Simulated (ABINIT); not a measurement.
# Single-point calculation, with input and output: Si

System: Si (1 atom in the cell).
Method: Kohn-Sham DFT of a periodic cell, PBEsol, PseudoDojo NC SR PBEsol v0.4.1 standard, no spin polarisation (ABINIT 10.8.3).

The structure derives from a Materials Project entry.

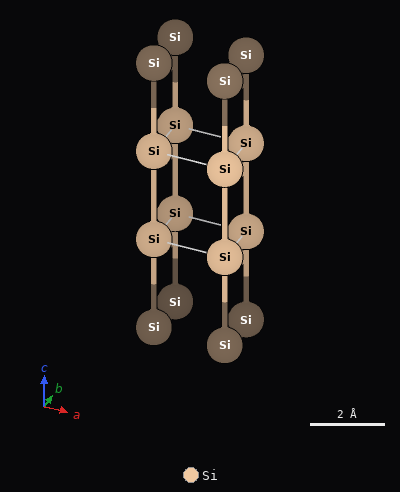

The input geometry (ball-and-stick view of the cell of the calculation, seen slightly off an axis; neighbours outside the cell are drawn fainter).

### Input
```
pp_dirpath "./"
pseudos "Si.upf"

acell 2.6128777 2.6128777042 2.47833003 Angstrom
rprim
     1.0000000000     0.0000000000     0.0000000000
    -0.4999999992     0.8660254042     0.0000000000
     0.0000000000     0.0000000000     1.0000000000
ntypat 1
znucl 14
natom 1
typat 1
xcart
     0.0000000000     0.0000000000     0.0000000000
chkprim 0
chksymtnons 0
tolsym 1.0e-6

ecut 18.0

kptopt 1
ngkpt 9 9 8
nshiftk 1
shiftk 0.0 0.0 0.0

ixc -116133

nband 6
occopt 3
tsmear 0.05 eV

nstep 100
tolvrs 1.0e-10

iomode 3
prtwf 0
prtden 0
prteig 0
prtebands 0
enunit 2
```

Run on 1 thread of Arm Neoverse V2, 24 GiB of memory available, shared host.

Launch command:
```bash
abinit run.abi > log 2>&1
```

### What the program printed
```
.Version 10.8.3 of ABINIT
 Symmetries : space group P6/m m m (#191); Bravais hP (primitive hexag.)
================================================================================
 Values of the parameters that define the memory need of the present run
     intxc =       0    ionmov =       0      iscf =       7    lmnmax =       6
     lnmax =       6     mgfft =      20  mpssoang =       3    mqgrid =    3001
     natom =       1  nloc_mem =       1    nspden =       1   nspinor =       1
    nsppol =       1      nsym =      24    n1xccc =    2501    ntypat =       1
    occopt =       3   xclevel =       2
       mpw =         372          nfft =        7200          nkpt =          60
================================================================================
================================================================================

--------------------------------------------------------------------------------
------------- Echo of variables that govern the present computation ------------
--------------------------------------------------------------------------------
 -outvars: echo values of preprocessed input variables --------
            acell      4.9376232535E+00  4.9376232614E+00  4.6833650063E+00 Bohr
              amu      2.80855000E+01
          chkprim           0
      chksymtnons           0
             ecut      1.80000000E+01 Hartree
           enunit           2
                       outvar_i_n : Printing only first  50 k-points.
              ixc     -116133
                       outvar_i_n : Printing only first  50 k-points.
         kptrlatt        9    0    0      0    9    0      0    0    8
          kptrlen      3.74669201E+01
            natom           1
            nband           6
            ngfft          20      20      18
             nkpt          60
            nstep         100
             nsym          24
           ntypat           1
                       prtocc : prtvol=0, do not print more k-points.
           occopt           3
           prtden           0
        prtebands           0
           prteig           0
            prtwf           0
            rprim      1.0000000000E+00  0.0000000000E+00  0.0000000000E+00
                      -4.9999999920E-01  8.6602540420E-01  0.0000000000E+00
                       0.0000000000E+00  0.0000000000E+00  1.0000000000E+00
          spgroup         191
           tolsym      1.00000000E-06
           tolvrs      1.00000000E-10
           tsmear      1.83746611E-03 Hartree
            typat      1
                       outvars : Printing only first  50 k-points.
            znucl       14.00000

================================================================================

 chkinp: Checking input parameters for consistency.

================================================================================
== DATASET  1 ==================================================================

--- !DatasetInfo
iteration_state: {dtset: 1, }
dimensions: {natom: 1, nkpt: 60, mband: 6, nsppol: 1, nspinor: 1, nspden: 1, mpw: 372, }
cutoff_energies: {ecut:  18.0, pawecutdg:  -1.0, }
electrons: {nelect:   4.00000000E+00, charge:   0.00000000E+00, occopt:   3.00000000E+00, tsmear:   1.83746611E-03, }
meta: {optdriver: 0, ionmov: 0, optcell: 0, iscf: 7, paral_kgb: 0, }
...

 Real(R)+Recip(G) space primitive vectors, cartesian coordinates (Bohr,Bohr^-1):
 R(1)=  4.9376233  0.0000000  0.0000000  G(1)=  0.2025266  0.1169288  0.0000000
 R(2)= -2.4688116  4.2761072  0.0000000  G(2)=  0.0000000  0.2338576  0.0000000
 R(3)=  0.0000000  0.0000000  4.6833650  G(3)=  0.0000000  0.0000000  0.2135217
 Unit cell volume ucvol=  9.8883661E+01 bohr^3
 Angles (23,13,12)=  9.00000000E+01  9.00000000E+01  1.20000000E+02 degrees

 getcut: wavevector=  0.0000  0.0000  0.0000  ngfft=  20  20  18
         ecut(hartree)=     18.000   => boxcut(ratio)=   2.01239

--- Pseudopotential description ------------------------------------------------
- pspini: atom type   1  psp file is ./Si.upf
12 -116133 2 -1 1510                          pspcod,pspxc,lmax,lloc,mmax
     nproj     2     2     2

   3.14587464E+01                                ecore*ucvol(ha*bohr**3)
--------------------------------------------------------------------------------

================================================================================

--- !BeginCycle
iteration_state: {dtset: 1, }
solver: {iscf: 7, nstep: 100, nline: 4, wfoptalg: 0, }
tolerances: {tolvrs: 1.00E-10, }
...

     iter   Etot(hartree)      deltaE(h)  residm     vres2
 ETOT  1  -4.2219341254227    -4.222E+00 4.473E-02 2.558E-01
 ETOT  2  -4.2234737877119    -1.540E-03 6.083E-03 4.698E-03
 ETOT  3  -4.2234750907089    -1.303E-06 1.219E-03 2.273E-05
 ETOT  4  -4.2234750988861    -8.177E-09 1.263E-04 1.202E-07
 ETOT  5  -4.2234750989167    -3.060E-11 1.486E-04 7.766E-10
 ETOT  6  -4.2234750989170    -2.451E-13 1.397E-04 5.918E-12

 At SCF step    6       vres2   =  5.92E-12 < tolvrs=  1.00E-10 =>converged.

 Cartesian components of stress tensor (hartree/bohr^3)
  sigma(1 1)=  1.41991690E-06  sigma(3 2)=  0.00000000E+00
  sigma(2 2)=  1.41990346E-06  sigma(3 1)=  0.00000000E+00
  sigma(3 3)=  7.85889261E-07  sigma(2 1)=  1.37935095E-14

--- !ResultsGS
iteration_state: {dtset: 1, }
comment   : Summary of ground state results
lattice_vectors:
- [  4.9376233,   0.0000000,   0.0000000, ]
- [ -2.4688116,   4.2761072,   0.0000000, ]
- [  0.0000000,   0.0000000,   4.6833650, ]
lattice_lengths: [   4.93762,    4.93762,    4.68337, ]
lattice_angles: [ 90.000,  90.000, 120.000, ] # degrees, (23, 13, 12)
lattice_volume:   9.8883661E+01
convergence: {deltae: -2.451E-13, res2:  5.918E-12, residm:  1.397E-04, diffor: null, }
etotal    :  -4.22347510E+00
entropy   :   0.00000000E+00
fermie    :   2.97861817E-01
cartesian_stress_tensor: # hartree/bohr^3
- [  1.41991690E-06,   1.37935095E-14,   0.00000000E+00, ]
- [  1.37935095E-14,   1.41990346E-06,   0.00000000E+00, ]
- [  0.00000000E+00,   0.00000000E+00,   7.85889261E-07, ]
pressure_GPa:  -3.5557E-02
xred      :
- [  0.0000E+00,   0.0000E+00,   0.0000E+00, Si]
cartesian_forces: # hartree/bohr
- [ -0.00000000E+00,  -0.00000000E+00,  -0.00000000E+00, ]
force_length_stats: {min:   0.00000000E+00, max:   0.00000000E+00, mean:   0.00000000E+00, }
...

 Integrated electronic density in atomic spheres:
 ------------------------------------------------
 Atom  Sphere_radius  Integrated_density
    1        2.00000          1.71750379
================================================================================

 ----iterations are completed or convergence reached----

 Mean square residual over all n,k,spin=   87.501E-08; max=  13.966E-05
 reduced coordinates (array xred) for    1 atoms
       0.000000000000      0.000000000000      0.000000000000
 rms dE/dt=  0.0000E+00; max dE/dt=  0.0000E+00; dE/dt below (all hartree)
    1       0.000000000000      0.000000000000      0.000000000000

 cartesian coordinates (angstrom) at end:
    1      0.00000000000000     0.00000000000000     0.00000000000000

 cartesian forces (hartree/bohr) at end:
    1     -0.00000000000000    -0.00000000000000    -0.00000000000000
 frms,max,avg= 0.0000000E+00 0.0000000E+00   0.000E+00  0.000E+00  0.000E+00 h/b

 cartesian forces (eV/Angstrom) at end:
    1     -0.00000000000000    -0.00000000000000    -0.00000000000000
 frms,max,avg= 0.0000000E+00 0.0000000E+00   0.000E+00  0.000E+00  0.000E+00 e/A
 length scales=  4.937623253492  4.937623261429  4.683365006313 bohr
              =  2.612877700000  2.612877704200  2.478330030000 angstroms
 Fermi (or HOMO) energy (hartree) =   0.29786   Average Vxc (hartree)=  -0.40260
 Eigenvalues (hartree) for nkpt=  60  k points:
 kpt#   1, nband=  6, wtk=  0.00154, kpt=  0.0000  0.0000  0.0000 (reduced coord)
  -0.22482    0.56901    0.58019    0.68122    0.68122    0.74881
      occupation numbers for kpt#   1
   2.00000    0.00000    0.00000    0.00000    0.00000    0.00000
 prteigrs : prtvol=0 or 1, do not print more k-points.

 Fermi (or HOMO) energy (eV) =   8.10523   Average Vxc (eV)= -10.95532
 Eigenvalues (   eV  ) for nkpt=  60  k points:
 kpt#   1, nband=  6, wtk=  0.00154, kpt=  0.0000  0.0000  0.0000 (reduced coord)
  -6.11772   15.48368   15.78769   18.53700   18.53700   20.37620
 prteigrs : prtvol=0 or 1, do not print more k-points.

--- !EnergyTerms
iteration_state     : {dtset: 1, }
comment             : Components of total free energy in Hartree
kinetic             :  1.57947730495827E+00
hartree             :  3.72939536207293E-02
xc                  : -1.56823899085559E+00
Ewald energy        : -4.94830199522875E+00
psp_core            :  3.18138972338060E-01
local_psp           : -2.45695425414992E-01
non_local_psp       :  6.03963916783075E-01
internal            : -4.22336226379920E+00
'-kT*entropy'       : -1.12835117756333E-04
total_energy        : -4.22347509891695E+00
total_energy_eV     : -1.14926612216912E+02
band_energy         :  3.57251534558202E-01
...

 Cartesian components of stress tensor (hartree/bohr^3)
  sigma(1 1)=  1.41991690E-06  sigma(3 2)=  0.00000000E+00
  sigma(2 2)=  1.41990346E-06  sigma(3 1)=  0.00000000E+00
  sigma(3 3)=  7.85889261E-07  sigma(2 1)=  1.37935095E-14

-Cartesian components of stress tensor (GPa)         [Pressure= -3.5557E-02 GPa]
- sigma(1 1)=  4.17753975E-02  sigma(3 2)=  0.00000000E+00
- sigma(2 2)=  4.17750022E-02  sigma(3 1)=  0.00000000E+00
- sigma(3 3)=  2.31216603E-02  sigma(2 1)=  4.05819061E-10

== END DATASET(S) ==============================================================
================================================================================

 -outvars: echo values of variables after computation  --------
            acell      4.9376232535E+00  4.9376232614E+00  4.6833650063E+00 Bohr
           etotal     -4.2234750989E+00
            fcart     -0.0000000000E+00 -0.0000000000E+00 -0.0000000000E+00
            rprim      1.0000000000E+00  0.0000000000E+00  0.0000000000E+00
                      -4.9999999920E-01  8.6602540420E-01  0.0000000000E+00
                       0.0000000000E+00  0.0000000000E+00  1.0000000000E+00
           strten      1.4199169013E-06  1.4199034646E-06  7.8588926106E-07
                       0.0000000000E+00  0.0000000000E+00  1.3793509518E-14
 Calculation completed.
```

### Key numbers

| quantity | value |
| --- | --- |
| outcome | converged |
| space group (tolerance 0.01 Å) | P6/mmm (191) |
| electrons treated | 4 |
| free energy | −114.9266 eV |
| Fermi energy | 8.105 eV |
| gap on the k-point mesh | none (metallic) |
| pressure | −0.04 GPa |
| largest force (length of the vector) | under 0.001 eV/Å |
| wall time | 2.1 s |
| peak memory | 0.07 GiB |
